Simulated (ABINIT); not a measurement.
# Positron calculation of LaRhSi₃ (part 1 of 2)

LaRhSi₃ (5 atoms in the cell), computed with Kohn-Sham DFT of a periodic cell, PBEsol, JTH PAW PBE v2.0, no spin polarisation (ABINIT 10.8.3).

The structure derives from a Materials Project entry.

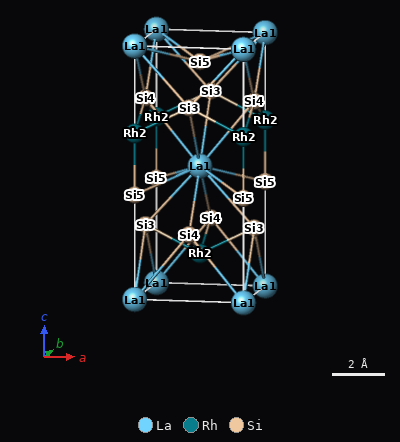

Figure 1. The structure as given in the input (ball-and-stick view of the cell 2 times as large as that of the calculation, set on its symmetry axes, seen slightly off an axis; atoms are numbered from 1 in the order of the input). An atom can appear more than once, as a periodic image.

Summary:

| quantity | value |
| --- | --- |
| outcome | converged |
| space group (tolerance 0.01 Å) | I4mm (107) |
| electrons treated | 40 |
| free energy | −4232.4044 eV |
| positron lifetime (one of the program's estimates) | 153.6 ps |
| Fermi energy | 8.570 eV |
| gap on the k-point mesh | none (metallic) |
| pressure | −2.73 GPa |
| largest force (length of the vector) | 0.190 eV/Å |
| hardware | 1 thread of Intel Xeon @ 2.50GHz (Skylake/Cascade Lake), 32 GiB of memory available, shared host |
| wall time | 10 min |
| peak memory | 0.18 GiB |

Notes:

Points of doubt noted for this run: PAW basis incomplete for positron.

Input file:
```
# Datasets
ndtset 2

# Pseudopotentials
pp_dirpath "./"
pseudos "La.GGA_PBE-JTH.xml, Rh.GGA_PBE-JTH.xml, Si.GGA_PBE-JTH.xml"

# Structure
acell 10.9320145937 10.9320145937 10.9320145937
rprim
    -0.3690367946     0.3690367946     0.8530086098
     0.3690367946    -0.3690367946     0.8530086098
     0.3690367946     0.3690367946    -0.8530086098
ntypat 3
znucl 57 45 14
natom 5
typat 1 2 3 3 3
xred
   0.9994988900   0.9994988900            0.0
   0.6545305800   0.6545305800            0.0
   0.7620189200   0.2620189200            1/2
   0.2620189200   0.7620189200            1/2
   0.4119316800   0.4119316800            0.0

# Plane-wave basis
ecut 15.0
pawecutdg 30.0

# Exchange and correlation
ixc -116133

# SCF cycle
nstep 80

# Output
iomode 3
prteig 0
prtebands 0
prtwf 0

# Dataset 1: electrons
kptopt1 1
ngkpt1 6 6 6
nshiftk1 1
shiftk1 0.0 0.0 0.0
nband1 27
occopt1 3
tsmear1 0.05 eV
tolvrs1 1.0e-10
prtden1 1

# Dataset 2: positron in the electrons' density
positron2 1
ixcpositron2 11
getden2 1
kptopt2 0
nkpt2 1
kpt2 0.0 0.0 0.0
nband2 1
occopt2 2
occ2 1.0
posocc2 1.0
toldfe2 1.0e-7
nline2 10
nnsclo2 2
optforces2 0
optstress2 0
prtden2 0
```

Launched with:
```bash
abinit run.abi > log 2>&1
```

Output:
```
.Version 10.8.3 of ABINIT
 DATASET    1 : space group I4 m m (#107); Bravais tI (body-center tetrag.)
================================================================================
 Values of the parameters that define the memory need for DATASET  1.
     intxc =       0    ionmov =       0      iscf =      17    lmnmax =      32
     lnmax =       8     mgfft =      40  mpssoang =       4    mqgrid =    3001
     natom =       5  nloc_mem =       2    nspden =       1   nspinor =       1
    nsppol =       1      nsym =       8    n1xccc =       1    ntypat =       3
    occopt =       3   xclevel =       2
       mpw =        1700          nfft =       64000          nkpt =          30
 PAW method is used; the additional fine FFT grid is defined by:
   mgfftf=        54    nfftf =    157464
================================================================================
================================================================================

 DATASET    2 : space group I4 m m (#107); Bravais tI (body-center tetrag.)
================================================================================
 Values of the parameters that define the memory need for DATASET  2.
     intxc =       0    ionmov =       0      iscf =      17    lmnmax =      32
     lnmax =       8     mgfft =      40  mpssoang =       4    mqgrid =    3001
     natom =       5  nloc_mem =       2    nspden =       1   nspinor =       1
    nsppol =       1      nsym =       8    n1xccc =       1    ntypat =       3
    occopt =       2   xclevel =       2
       mpw =         831          nfft =       64000          nkpt =           1
 PAW method is used; the additional fine FFT grid is defined by:
   mgfftf=        54    nfftf =    157464
================================================================================
================================================================================

--------------------------------------------------------------------------------
------------- Echo of variables that govern the present computation ------------
--------------------------------------------------------------------------------
 -outvars: echo values of preprocessed input variables --------
            acell      1.0932014594E+01  1.0932014594E+01  1.0932014594E+01 Bohr
              amu      1.38905500E+02  1.02905500E+02  2.80855000E+01
             ecut      1.50000000E+01 Hartree
           getden1          0
           getden2          1
              ixc     -116133
      ixcpositron1          1
      ixcpositron2         11
           jdtset        1    2
           kptopt1          1
           kptopt2          0
         kptrlatt        6    0    0      0    6    0      0    0    6
          kptrlen1     4.84117875E+01
          kptrlen2     3.00000000E+01
            natom           5
            nband1         27
            nband2          1
           ndtset           2
            ngfft          40      40      40
          ngfftdg          54      54      54
             nkpt1         30
             nkpt2          1
            nline1          4
            nline2         10
           nnsclo1          0
           nnsclo2          2
            nstep          80
             nsym           8
           ntypat           3
           occopt1          3
           occopt2          2
        optforces1          2
        optforces2          0
        optstress1          1
        optstress2          0
        pawecutdg      3.00000000E+01 Hartree
         positron1          0
         positron2          1
           prtden1          1
           prtden2          0
        prtebands           0
           prteig           0
            prtwf           0
            rprim     -3.6903679460E-01  3.6903679460E-01  8.5300860980E-01
                       3.6903679460E-01 -3.6903679460E-01  8.5300860980E-01
                       3.6903679460E-01  3.6903679460E-01 -8.5300860980E-01
           shiftk1     0.00000000E+00  0.00000000E+00  0.00000000E+00
           shiftk2     5.00000000E-01  5.00000000E-01  5.00000000E-01
          spgroup         107
           toldfe1     0.00000000E+00 Hartree
           toldfe2     1.00000000E-07 Hartree
           tolvrs1     1.00000000E-10
           tolvrs2     0.00000000E+00
           tsmear1     1.83746611E-03 Hartree
           tsmear2     1.00000000E-02 Hartree
            typat      1  2  3  3  3
           useylm           1
           xangst      3.0403234011E-16 -8.8177623445E-17  9.8643179463E+00
                       3.3843630820E-16 -1.9708196123E-16  6.4597347844E+00
                       2.0160591287E-18  2.1348678885E+00  2.5859337721E+00
                       2.1348678885E+00 -2.3500188930E-16  2.5859337721E+00
                       6.8283810463E-17  2.0678165344E-17  4.0654623075E+00
            xcart      5.7453785623E-16 -1.6663155874E-16  1.8640859337E+01
                       6.3955193356E-16 -3.7243093108E-16  1.2207129589E+01
                       3.8097996068E-18  4.0343156242E+00  4.8867066090E+00
                       4.0343156242E+00 -4.4408920985E-16  4.8867066090E+00
                       1.2903770061E-16  3.9076069287E-17  7.6826103364E+00
             xred      9.9949889000E-01  9.9949889000E-01  5.0554584158E-17
                       6.5453058000E-01  6.5453058000E-01  3.3106111094E-17
                       7.6201892000E-01  2.6201892000E-01  5.0000000000E-01
                       2.6201892000E-01  7.6201892000E-01  5.0000000000E-01
                       4.1193168000E-01  4.1193168000E-01  2.0835475649E-17
            znucl       57.00000   45.00000   14.00000

================================================================================

 chkinp: Checking input parameters for consistency, jdtset=   1.

 chkinp: Checking input parameters for consistency, jdtset=   2.

================================================================================
== DATASET  1 ==================================================================

--- !DatasetInfo
iteration_state: {dtset: 1, }
dimensions: {natom: 5, nkpt: 30, mband: 27, nsppol: 1, nspinor: 1, nspden: 1, mpw: 1700, }
cutoff_energies: {ecut:  15.0, pawecutdg:  30.0, }
electrons: {nelect:   4.00000000E+01, charge:   0.00000000E+00, occopt:   3.00000000E+00, tsmear:   1.83746611E-03, }
meta: {optdriver: 0, ionmov: 0, optcell: 0, iscf: 17, paral_kgb: 0, }
...

 Real(R)+Recip(G) space primitive vectors, cartesian coordinates (Bohr,Bohr^-1):
 R(1)= -4.0343156  4.0343156  9.3251026  G(1)=  0.0000000  0.1239368  0.0536187
 R(2)=  4.0343156 -4.0343156  9.3251026  G(2)=  0.1239368  0.0000000  0.0536187
 R(3)=  4.0343156  4.0343156 -9.3251026  G(3)=  0.1239368  0.1239368  0.0000000
 Unit cell volume ucvol=  6.0709038E+02 bohr^3
 Angles (23,13,12)=  1.36687548E+02  1.36687548E+02  6.29191480E+01 degrees

 Coarse grid specifications (used for wave-functions):

 getcut: wavevector=  0.0000  0.0000  0.0000  ngfft=  40  40  40
         ecut(hartree)=     15.000   => boxcut(ratio)=   2.10114

 Fine grid specifications (used for densities):

 getcut: wavevector=  0.0000  0.0000  0.0000  ngfft=  54  54  54
         ecut(hartree)=     30.000   => boxcut(ratio)=   2.00427

--- Pseudopotential description ------------------------------------------------
- pspini: atom type   1  psp file is ./La.GGA_PBE-JTH.xml
 Pseudopotential format is: paw10
 basis_size (lnmax)=  8 (lmn_size= 32), orbitals=   0   0   1   1   2   2   3   3
 Spheres core radius: rc_sph= 2.51647158
 Shapefunction is SIN type: shapef(r)=[sin(pi*r/rshp)/(pi*r/rshp)]**2
 Radius for shape functions =  1.95079210
 Compensation charge density is not taken into account in XC energy/potential

- pspini: atom type   2  psp file is ./Rh.GGA_PBE-JTH.xml
 Pseudopotential format is: paw10
 basis_size (lnmax)=  6 (lmn_size= 18), orbitals=   0   0   1   1   2   2
 Spheres core radius: rc_sph= 2.21251062
 Shapefunction is SIN type: shapef(r)=[sin(pi*r/rshp)/(pi*r/rshp)]**2
 Radius for shape functions =  2.00372819
 Compensation charge density is not taken into account in XC energy/potential

- pspini: atom type   3  psp file is ./Si.GGA_PBE-JTH.xml
 Pseudopotential format is: paw10
 basis_size (lnmax)=  4 (lmn_size=  8), orbitals=   0   0   1   1
 Spheres core radius: rc_sph= 1.90944987
 Shapefunction is BESSEL type: shapef(r,l)=aa(1,l)*jl(q(1,l)*r)+aa(2,l)*jl(q(2,l)*r)
 Radius for shape functions =  1.60149249
 Compensation charge density is not taken into account in XC energy/potential

   3.99061869E+03                                ecore*ucvol(ha*bohr**3)
--------------------------------------------------------------------------------

================================================================================

--- !BeginCycle
iteration_state: {dtset: 1, }
solver: {iscf: 17, nstep: 80, nline: 4, wfoptalg: 10, }
tolerances: {tolvrs: 1.00E-10, }
...

     iter   Etot(hartree)      deltaE(h)  residm     nres2
 ETOT  1  -154.38907009951    -1.544E+02 1.528E+00 5.469E+01
 ETOT  2  -155.98474398028    -1.596E+00 1.759E-01 1.160E+02
 ETOT  3  -155.55895575473     4.258E-01 3.377E-02 1.032E+01
 ETOT  4  -155.54287135996     1.608E-02 1.803E-02 1.517E+00
 ETOT  5  -155.53662145033     6.250E-03 2.704E-02 3.814E-01
 ETOT  6  -155.53638985929     2.316E-04 1.548E-02 1.575E-01
 ETOT  7  -155.53665537431    -2.655E-04 8.996E-03 7.855E-03
 ETOT  8  -155.53723463882    -5.793E-04 4.060E-03 7.070E-03
 ETOT  9  -155.53753422303    -2.996E-04 1.027E-03 3.309E-03
 ETOT 10  -155.53768632453    -1.521E-04 1.257E-03 1.723E-03
 ETOT 11  -155.53778151130    -9.519E-05 2.761E-04 7.405E-04
 ETOT 12  -155.53784307248    -6.156E-05 2.683E-04 1.265E-04
 ETOT 13  -155.53788379806    -4.073E-05 1.444E-04 2.201E-04
 ETOT 14  -155.53791130504    -2.751E-05 1.632E-04 3.415E-05
 ETOT 15  -155.53793076068    -1.946E-05 1.461E-04 1.632E-04
 ETOT 16  -155.53794377098    -1.301E-05 1.406E-04 3.260E-05
 ETOT 17  -155.53795338704    -9.616E-06 1.564E-04 8.428E-05
 ETOT 18  -155.53796088078    -7.494E-06 1.338E-04 1.224E-05
 ETOT 19  -155.53796665075    -5.770E-06 1.571E-04 8.614E-05
 ETOT 20  -155.53797131197    -4.661E-06 1.234E-04 2.495E-05
 ETOT 21  -155.53797503805    -3.726E-06 1.450E-04 9.715E-05
 ETOT 22  -155.53797804884    -3.011E-06 1.190E-04 5.247E-05
 ETOT 23  -155.53798041660    -2.368E-06 1.239E-04 1.000E-04
 ETOT 24  -155.53798240266    -1.986E-06 9.475E-05 6.846E-05
 ETOT 25  -155.53798399808    -1.595E-06 9.959E-05 1.099E-04
 ETOT 26  -155.53798528456    -1.286E-06 7.038E-05 7.690E-05
 ETOT 27  -155.53798627894    -9.944E-07 7.672E-05 8.816E-05
 ETOT 28  -155.53798699862    -7.197E-07 5.092E-05 3.083E-05
 ETOT 29  -155.53798771218    -7.136E-07 5.714E-05 4.003E-05
 ETOT 30  -155.53798830826    -5.961E-07 3.596E-05 2.547E-05
 ETOT 31  -155.53798880906    -5.008E-07 4.162E-05 3.648E-05
 ETOT 32  -155.53798922646    -4.174E-07 2.503E-05 2.612E-05
 ETOT 33  -155.53798956439    -3.379E-07 2.979E-05 2.763E-05
 ETOT 34  -155.53798985386    -2.895E-07 1.725E-05 1.935E-05
 ETOT 35  -155.53799007684    -2.230E-07 2.111E-05 1.109E-05
 ETOT 36  -155.53799028890    -2.121E-07 1.181E-05 8.987E-06
 ETOT 37  -155.53799046109    -1.722E-07 1.477E-05 1.088E-05
 ETOT 38  -155.53799060568    -1.446E-07 9.144E-06 7.759E-06
 ETOT 39  -155.53799072284    -1.172E-07 1.129E-05 5.545E-06
 ETOT 40  -155.53799082195    -9.910E-08 1.064E-05 1.627E-06
 ETOT 41  -155.53799090868    -8.674E-08 1.319E-05 9.270E-07
 ETOT 42  -155.53799098194    -7.326E-08 1.220E-05 6.195E-09
 ETOT 43  -155.53799104460    -6.266E-08 1.526E-05 5.117E-08
 ETOT 44  -155.53799109762    -5.302E-08 1.379E-05 2.098E-08
 ETOT 45  -155.53799114273    -4.511E-08 1.753E-05 2.546E-08
 ETOT 46  -155.53799118111    -3.838E-08 1.545E-05 6.766E-09
 ETOT 47  -155.53799121381    -3.270E-08 1.999E-05 1.469E-08
 ETOT 48  -155.53799124168    -2.787E-08 1.718E-05 4.457E-09
 ETOT 49  -155.53799126546    -2.378E-08 2.261E-05 9.438E-09
 ETOT 50  -155.53799128576    -2.030E-08 1.890E-05 2.595E-09
 ETOT 51  -155.53799130310    -1.734E-08 2.532E-05 6.824E-09
 ETOT 52  -155.53799131792    -1.483E-08 2.058E-05 1.453E-09
 ETOT 53  -155.53799133061    -1.269E-08 2.804E-05 5.756E-09
 ETOT 54  -155.53799134147    -1.086E-08 2.214E-05 9.041E-10
 ETOT 55  -155.53799135077    -9.299E-09 3.069E-05 4.672E-09
 ETOT 56  -155.53799135874    -7.970E-09 2.352E-05 2.335E-10
 ETOT 57  -155.53799136557    -6.831E-09 3.316E-05 4.197E-09
 ETOT 58  -155.53799137143    -5.860E-09 2.465E-05 4.183E-11

 At SCF step   58       nres2   =  4.18E-11 < tolvrs=  1.00E-10 =>converged.

 Cartesian components of stress tensor (hartree/bohr^3)
  sigma(1 1)=  8.95916605E-05  sigma(3 2)=  0.00000000E+00
  sigma(2 2)=  8.95916605E-05  sigma(3 1)=  0.00000000E+00
  sigma(3 3)=  9.92594101E-05  sigma(2 1)=  0.00000000E+00
```
